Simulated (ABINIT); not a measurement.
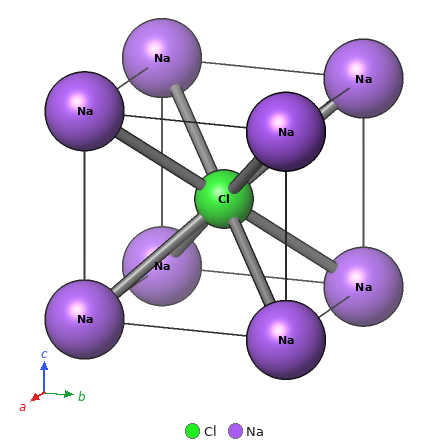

System: NaCl, space group Pm-3m (No. 221). The picture shows the conventional cell.

The given structure:
```
CELL_PARAMETERS angstrom
3.50219 0.00000 0.00000
0.00000 3.50219 0.00000
0.00000 0.00000 3.50219
ATOMIC_POSITIONS crystal
Cl 0.50000 0.50000 0.50000
Na 0.00000 0.00000 0.00000
```

Computed with ABINIT 10.8.3: plane-wave DFT, no spin polarisation; energies at scaled volumes of the given cell, shape and fractions fixed, counted from the fit's minimum, third-order Birch-Murnaghan fit. Level: r2SCAN.

| setting | value |
| --- | --- |
| k mesh | 8×8×8 |
| occupations | Fermi–Dirac |
| smearing width | 0.05 eV |
| potentials | JTH PAW PBE v2.0 |
| wave cutoff | 1306 eV |
| program settings | ecut fine grid 1959.22 eV |

What does the calculation give for the energy and pressure against volume? The volume takes the values 20.19, 20.62, 21.05, 21.48, 21.91, 22.34, 22.77 Å³/atom.

A third-order Birch–Murnaghan fit gives V0 = 20.78 Å³/atom, B0 = 29.6 GPa and B′ = 5.5. The energy is 1.73 meV/atom at volume 20.19 Å³/atom and 14.41 meV/atom at 22.77 Å³/atom; the lowest computed point is at volume 20.62 Å³/atom (−0.06 meV/atom), in a single well. The pressure falls from 0.99 GPa at volume 20.19 Å³/atom to −2.19 GPa at 22.77 Å³/atom, and changes sign near 20.81 Å³/atom.

```csv
volume (Å³/atom),energy (meV/atom),pressure (GPa)
20.19,1.73,0.99
20.62,-0.06,0.30
21.05,0.43,-0.37
21.48,2.06,-0.90
21.91,4.97,-1.36
22.34,9.12,-1.81
22.77,14.41,-2.19
```

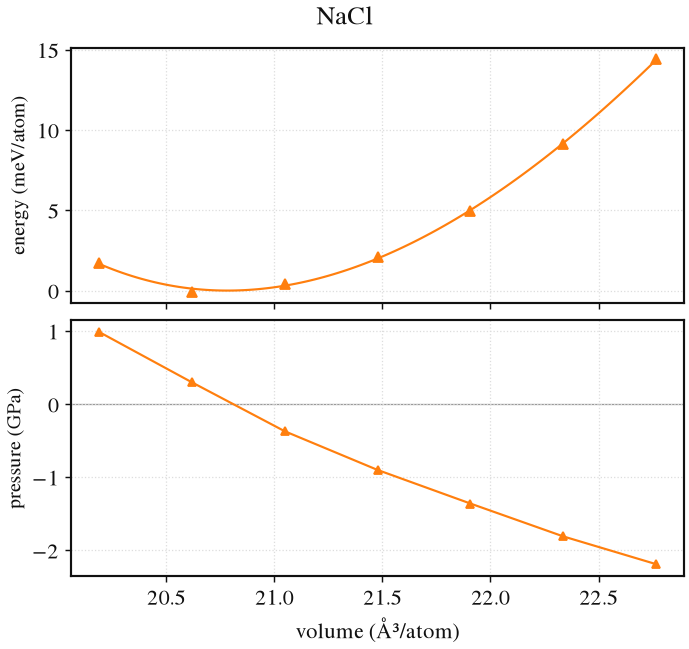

Limits of the calculation: pressures at fixed basis lie under the slope of the energies.

Time and hardware: the r2SCAN equation of state behind this (2 atoms in its input) took 4.8 min of wall time on 4 MPI ranks of Arm Neoverse V2. Command: `mpirun --bind-to none -np 4 abinit run.abi > log 2>&1`. The host was shared with other jobs, which can slow a run.
